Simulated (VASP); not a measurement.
# Native point defects of Te2Mo, part 7 of 13

Wanted: a map of the native defects of Te2Mo, all in one supercell and at one level. The start is a cell from a database of measured crystal structures.

VASP 6.6.1, plane waves and PAW; the level of theory is named at each step.

So far. Step 7 (The defect cell, 53 atoms, charge 0, defect Mo vacancy): Levels at the Fermi energy are partly filled: the carrier is shared among close levels or spread over a band.

## 8. Relax the defect, with spin

This step: LDA, spin-polarised, with small moments to start from; plane waves and PAW (Te, Mo) (VASP 6.6.1).

The run without spin left next to no gap between filled and empty levels, so the cell relaxes again with spin allowed, from small moments on four atoms at or near the defect.

INCAR

```
SYSTEM = Te36Mo17
PREC = Normal
ENCUT = 300
EDIFF = 1E-05
NELM = 120
ISMEAR = 0
SIGMA = 0.05
LREAL = Auto
ALGO = Fast
GGA = CA
NBANDS = 200
ISPIN = 2
MAGMOM = 0 0 0 0 0 0 0 0 0 0.6 0 0.6 0.6 0 0 0 0 0 0 0 0 0 0 0 0 0 0 0 0 0.6 0 0 0 0 0 0 0 0 0 0 0 0 0 0 0 0 0 0 0 0 0 0 0
LASPH = .TRUE.
LMAXMIX = 4
LORBIT = 11
LWAVE = True
LCHARG = .FALSE.
NCORE = 8
IBRION = 2
NSW = 40
ISIF = 2
EDIFFG = -0.03
POTIM = 0.4
MAXMIX = 40
ISYM = 0
```

POSCAR

```
Te36Mo17
1.0
   10.4107099647      0.0000000000      0.0000000000
   -5.2053549822      9.0159393009      0.0000000000
    0.0000000000      0.0000000000     13.7093805325
Te Mo
36 17
Direct
    0.2221584464      0.1110454127      0.3798374778
    0.2225126053      0.4441755630      0.3796118077
    0.2224812540      0.7783542160      0.3795569727
    0.5549220628      0.1107941980      0.3795683648
    0.5550164288      0.4441863062      0.3796210563
    0.5555552595      0.7777340309      0.3800376051
    0.8890913650      0.1107309175      0.3795974951
    0.8888740857      0.4444294407      0.3789012639
    0.8892482670      0.7783029315      0.3795959368
    0.1141581886      0.2185154817      0.8754400323
    0.1099271887      0.5547362868      0.8812350800
    0.1156248312      0.8971131526      0.8751274768
    0.4360803785      0.2178575709      0.8750102427
    0.4440356197      0.5549038969      0.8803279364
    0.4443380499      0.8891958537      0.8803660487
    0.7783728803      0.2233852081      0.8811250932
    0.7782120871      0.5548476767      0.8812528410
    0.7783583432      0.8891122491      0.8804180017
    0.2221923915      0.1111714981      0.1202052381
    0.2224835263      0.4441116649      0.1204878776
    0.2225154118      0.7783181202      0.1204548469
    0.5549097642      0.1108251402      0.1205213371
    0.5549752694      0.4441442665      0.1204259430
    0.5555598807      0.7777267162      0.1200104169
    0.8891023883      0.1107255089      0.1205270547
    0.8888732848      0.4444072870      0.1211349014
    0.8891856415      0.7783135643      0.1204066620
    0.1139240168      0.2189098258      0.6242902406
    0.1098971778      0.5551196837      0.6190021804
    0.1158202597      0.8978031818      0.6255485867
    0.4368233918      0.2182922780      0.6247926886
    0.4441362035      0.5550566831      0.6197743332
    0.4442296198      0.8890756827      0.6198742182
    0.7783907555      0.2235066480      0.6189531083
    0.7783809508      0.5550301934      0.6190959632
    0.7783121252      0.8888172431      0.6198349831
    0.2260218859      0.4506857769      0.7499836010
    0.2263801862      0.7754316816      0.7502414929
    0.5579695681      0.1072250660      0.7500806483
    0.5573991037      0.4504361379      0.7501019451
    0.5556444598      0.7776224451      0.7501440234
    0.8820965929      0.1069440164      0.7500285312
    0.8889216667      0.4444747190      0.7501295128
    0.8830497913      0.7758337122      0.7502546310
    0.1115094826      0.2217410299      0.2500861180
    0.1116925459      0.5558234641      0.2500441584
    0.1115568496      0.8897760380      0.2499922523
    0.4435071905      0.2218028221      0.2500618638
    0.4448142454      0.5562589546      0.2500447882
    0.4448086616      0.8884635348      0.2500380804
    0.7774382452      0.2215847753      0.2500557034
    0.7774728368      0.5558289920      0.2500237922
    0.7770268168      0.8884115950      0.2500540544
```

KPOINTS

```
Automatic mesh
0
Gamma
1 1 1
0 0 0
```

PAW data sets: Te and Mo (LDA family, release 64).

Command:

```bash
> mpirun -np 8 vasp_gam
```

What it wrote:

```text
[... set-up lines as in an earlier step ...]
 entering main loop
       N       E                     dE             d eps       ncg     rms          rms(c)
DAV:   1     0.186281902069E+04    0.18628E+04   -0.10068E+05   800   0.911E+02
DAV:   2    -0.111622653144E+03   -0.19744E+04   -0.18550E+04  1168   0.216E+02
DAV:   3    -0.357439145820E+03   -0.24582E+03   -0.23517E+03   976   0.772E+01
DAV:   4    -0.368440338218E+03   -0.11001E+02   -0.10807E+02  1024   0.164E+01
DAV:   5    -0.368898019514E+03   -0.45768E+00   -0.45528E+00  1152   0.357E+00    0.720E+01
RMM:   6    -0.360942945600E+03    0.79551E+01   -0.20032E+01   806   0.713E+00    0.319E+01
RMM:   7    -0.359305241492E+03    0.16377E+01   -0.14338E+01   800   0.503E+00    0.110E+01
RMM:   8    -0.358755889094E+03    0.54935E+00   -0.51969E+00   837   0.341E+00    0.332E+00
RMM:   9    -0.358599498354E+03    0.15639E+00   -0.10112E+00   833   0.155E+00    0.188E+00
RMM:  10    -0.358534152229E+03    0.65346E-01   -0.25028E-01   819   0.809E-01    0.971E-01
RMM:  11    -0.358533861312E+03    0.29092E-03   -0.89990E-02   845   0.432E-01    0.708E-01
RMM:  12    -0.358532088522E+03    0.17728E-02   -0.25916E-02   827   0.261E-01    0.406E-01
RMM:  13    -0.358532185101E+03   -0.96580E-04   -0.99144E-03   893   0.148E-01    0.278E-01
RMM:  14    -0.358531499398E+03    0.68570E-03   -0.25752E-03   855   0.758E-02    0.144E-01
RMM:  15    -0.358531466382E+03    0.33016E-04   -0.19733E-03   867   0.535E-02    0.817E-02
RMM:  16    -0.358531444450E+03    0.21932E-04   -0.62066E-04   856   0.335E-02    0.512E-02
RMM:  17    -0.358531421831E+03    0.22619E-04   -0.17149E-04   811   0.188E-02    0.236E-02
RMM:  18    -0.358531421342E+03    0.48892E-06   -0.55024E-05   628   0.945E-03
   1 F= -.35853142E+03 E0= -.35852680E+03  d E =-.358531E+03  mag=     1.8983
 curvature:   0.00 expect dE= 0.000E+00 dE for cont linesearch  0.000E+00
 trial: gam= 0.00000 g(F)=  0.495E-03 g(S)=  0.000E+00 ort = 0.000E+00 (trialstep = 0.100E+01)
 search vector abs. value=  0.495E-03
 bond charge predicted
       N       E                     dE             d eps       ncg     rms          rms(c)
DAV:   1    -0.358531771758E+03   -0.34993E-03   -0.23193E-02   904   0.251E-01    0.777E-02
RMM:   2    -0.358531809975E+03   -0.38217E-04   -0.50670E-04   804   0.379E-02    0.237E-02
RMM:   3    -0.358531816396E+03   -0.64205E-05   -0.97399E-05   754   0.153E-02
   2 F= -.35853182E+03 E0= -.35852743E+03  d E =-.395054E-03  mag=     1.9022
[...]
3 F= -.35853200E+03 E0= -.35852783E+03  d E =-.575818E-03  mag=     1.9120
 curvature:  -1.06 expect dE=-0.327E-03 dE for cont linesearch -0.219E-05
 trial: gam= 0.55987 g(F)=  0.309E-03 g(S)=  0.000E+00 ort = 0.320E-04 (trialstep = 0.121E+01)
 search vector abs. value=  0.500E-03
 bond charge predicted
       N       E                     dE             d eps       ncg     rms          rms(c)
DAV:   1    -0.358532232236E+03   -0.23517E-03   -0.25738E-02   864   0.269E-01    0.709E-02
RMM:   2    -0.358532288578E+03   -0.56342E-04   -0.68070E-04   800   0.431E-02    0.232E-02
RMM:   3    -0.358532297405E+03   -0.88270E-05   -0.12702E-04   785   0.170E-02    0.191E-02
RMM:   4    -0.358532296507E+03    0.89748E-06   -0.19185E-05   508   0.734E-03
   4 F= -.35853230E+03 E0= -.35852828E+03  d E =-.299348E-03  mag=     1.9160
 trial-energy change:   -0.000299  1 .order   -0.000285   -0.000396   -0.000175
 step:   2.1649(harm=  2.1649)  dis= 0.00371  next Energy=  -358.532351 (dE=-0.354E-03)
 reached required accuracy - stopping structural energy minimisation
 writing wavefunctions
```

The job ended after 83 s (8 MPI ranks of Intel Xeon Platinum 8375C at 2.90GHz (Ice Lake), shared host; peak memory 1.1 GiB; 9.7 min of CPU time).

OUTCAR, selected parts (step 8):

```text
   NELECT =     318.0000    total number of electrons

 E-fermi :   7.7060

 spin component 1
 k-point     1 :       0.0000    0.0000    0.0000
  band No.  band energies     occupation
    ...
    157       7.1798      1.00000
    158       7.4390      1.00000
    159       7.6304      0.98375
    160       7.6400      0.96901
    161       7.7998      0.00398
    162       7.8074      0.00206
    163       8.2722      0.00000
    164       8.3450      0.00000
    165       8.3450      0.00000
    166       8.3855      0.00000
    ...

 spin component 2
 k-point     1 :       0.0000    0.0000    0.0000
  band No.  band energies     occupation
    ...
    154       6.8827      1.00000
    155       7.1435      1.00000
    156       7.1898      1.00000
    157       7.1902      1.00000
    158       7.4730      1.00000
    159       7.7739      0.02747
    160       7.7840      0.01370
    161       7.8519      0.00002
    162       7.8595      0.00001
    163       8.3052      0.00000
    ...

  Total       -1.3853475     -1.5710865     13.7429420     -0.0782131     -0.0065339     -0.0192112
  in kB       -1.7248851     -1.9561472     17.1112265     -0.0973825     -0.0081353     -0.0239197
  external PRESSURE =       4.4767314 kB  Pullay stress =       0.0000000 kB

 POSITION                                       TOTAL-FORCE (eV/Angst)
 -----------------------------------------------------------------------------------
      1.73490      1.00155      5.20748        -0.000628     -0.000310      0.000403
      0.00440      4.00434      5.20435        -0.002441     -0.000790      0.003536
     -1.73540      7.01754      5.20422        -0.001155     -0.000252      0.001659
      5.20053      0.99903      5.20423        -0.000842      0.001983      0.001476
      3.46587      4.00433      5.20444         0.001476     -0.000045      0.002133
      1.73519      7.01211      5.20960         0.000140     -0.003900     -0.009266
      8.67959      0.99839      5.20428        -0.000194      0.001947      0.003070
      6.94030      4.00704      5.19502        -0.000775     -0.000101      0.000399
      5.20627      7.01726      5.20430        -0.000232     -0.001026      0.001582
      0.05425      1.97087     11.99844         0.011216     -0.005381      0.004889
     -1.74379      5.00359     12.08029        -0.000701      0.006629      0.001057
     -3.46827      8.08582     11.99936        -0.003284     -0.009187      0.001386
      3.40683      1.96576     11.99618         0.005409      0.005808      0.003304
      1.73410      5.00265     12.06890         0.001310      0.002802      0.000612
     -0.00183      8.01663     12.06990        -0.005280     -0.002867      0.001123
      6.93941      2.01339     12.08046        -0.000369     -0.001991     -0.006916
      5.21299      5.00355     12.07921         0.002752     -0.003674      0.006623
      3.47440      8.01552     12.06991        -0.003425      0.003497      0.001680
      1.73424      1.00227      1.64800         0.000197     -0.000823      0.003684
      0.00422      4.00369      1.65199        -0.001664      0.000397      0.001033
     -1.73483      7.01729      1.65140        -0.001106      0.000352      0.002901
      5.20034      0.99914      1.65197        -0.000709      0.002298      0.000585
      3.46568      4.00414      1.65094         0.000410      0.000241      0.002205
      1.73529      7.01168      1.64699        -0.000254      0.000419      0.003955
[...]
-----------------------------------------------------------------------------------
    total drift:                                0.025664      0.007298     -0.014931

  FREE ENERGIE OF THE ION-ELECTRON SYSTEM (eV)
  ---------------------------------------------------
  free  energy   TOTEN  =      -358.5322965072 eV

  energy  without entropy=     -358.5242653472  energy(sigma->0) =     -358.52828093

 magnetization (x)
# of ion       s       p       d       tot
------------------------------------------
    1       -0.000   0.000  -0.000  -0.000
    2        0.001   0.000   0.001   0.002
    3        0.001   0.000   0.001   0.002
    4        0.001   0.001   0.001   0.002
    5        0.001   0.000   0.001   0.002
    6       -0.000   0.001   0.001   0.001
    7        0.001   0.001   0.001   0.002
    8       -0.000  -0.001   0.000  -0.001
    9        0.001   0.000   0.001   0.002
   10        0.004   0.109   0.002   0.115
   11        0.000   0.005   0.003   0.008
   12        0.004   0.112   0.002   0.118
   13        0.004   0.109   0.002   0.115
   14       -0.000  -0.002   0.001  -0.001
   15       -0.000  -0.002   0.001  -0.001
   16        0.000   0.005   0.003   0.007
   17        0.000   0.005   0.003   0.007
   18       -0.000  -0.002   0.001  -0.001
   19       -0.000   0.000  -0.000  -0.000
   20        0.001   0.000   0.001   0.002
   21        0.001   0.001   0.001   0.002
   22        0.001   0.000   0.001   0.002
   23        0.001   0.000   0.001   0.002
[...]
--------------------------------------------------
tot          0.033   0.697   0.548   1.278

[... 6 parts as in an earlier step ...]

[... 4 further parts left out ...]
```

The steps of the relaxation:

| step | energy less that of the first step (eV) | largest force (eV/Å) |
| --- | --- | --- |
| 1 | 0.0000 | 0.0462 |
| 2 | -0.0004 | 0.0340 |
| 3 | -0.0006 | 0.0319 |
| 4 | -0.0009 | 0.0262 |

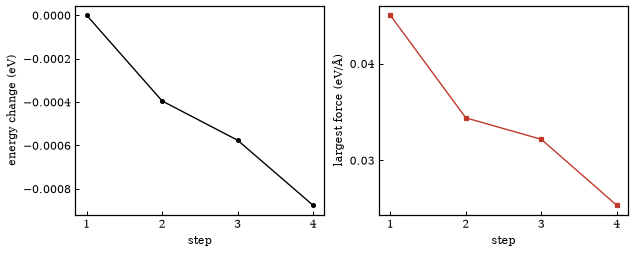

Energy and largest force along the relaxation.

This step gave:

```
electronic cycles                                 : 29
free energy (TOTEN)                               : -358.5323 eV
energy at zero smearing                           : -358.5283 eV
Fermi energy                                      : 7.706 eV
moment of the cell, from the last line of the log : 1.92 μB
```

Spin moment in the PAW sphere by element, in μB:

| element | atoms | mean | spread (r.m.s.) | least | largest |
| --- | --- | --- | --- | --- | --- |
| Te | 36 | 0.021 | 0.043 | -0.001 | 0.119 |
| Mo | 17 | 0.030 | 0.036 | -0.025 | 0.076 |

The atoms nearest the centre:

| atom | distance (Å) | spin moment in the PAW sphere (μB) |
| --- | --- | --- |
| Te30 | 2.58 | 0.116 |
| Te13 | 2.58 | 0.115 |
| Te12 | 2.58 | 0.118 |
| Te31 | 2.59 | 0.119 |
| Te10 | 2.59 | 0.115 |
| Te28 | 2.60 | 0.118 |
| Mo44 | 3.51 | 0.076 |
| Mo40 | 3.51 | 0.076 |
| Mo39 | 3.51 | 0.076 |
| Mo38 | 3.51 | 0.076 |
| Mo37 | 3.52 | 0.076 |
| Mo42 | 3.52 | 0.076 |
| Te14 | 4.38 | -0.001 |
| Te32 | 4.38 | -0.001 |

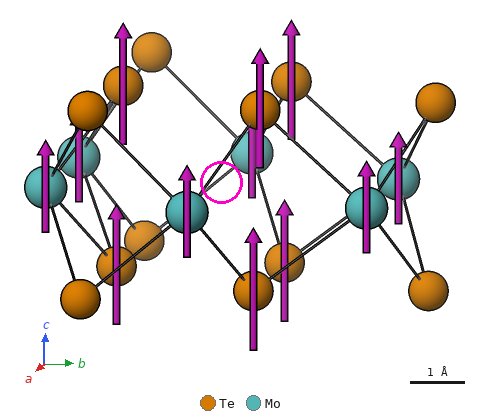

Spin moment in the PAW sphere as arrows, the longest 0.119 μB. Up and down stand for the sign. Atoms within 5 Å of the centre. A ring marks the centre wherever it is empty. Arrows give size and sign along the axis of quantisation, drawn up and down the page.

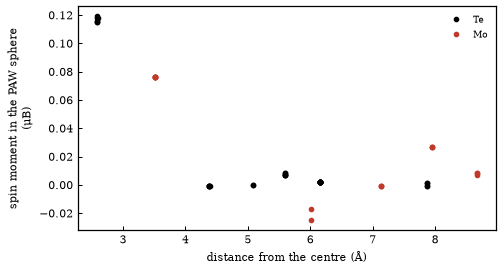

Spin moment in the PAW sphere against distance from the centre.

The run ended after 4 ionic steps, 0.001 eV below its first step, once the forces on the free atoms met EDIFFG = -0.03.

The 6 first neighbours (Te) lie 2.69 Å from the site in the perfect crystal and 2.59 Å on average after the relaxation (-3.9 %).

(Part 7 of 13 ends here.)

[Lines on the potential files, build, host, timing and source positions are cut from VASP's logs without a mark.]

[Logs are printed without paths, hosts, clocks, repeated set-up lines and the standing remarks that a program may print on its own settings, such as how far it seeks lower states.]

[Hosts, paths, dates, database ids (printed as entryN), source tags and the programs' standing remarks are cut or masked in the printed files.]

[Runs that stopped without an error message from VASP are left out.]

[In band tables of VASP the shares of atoms and orbitals are scaled to a sum of 1 inside the atoms' spheres.]
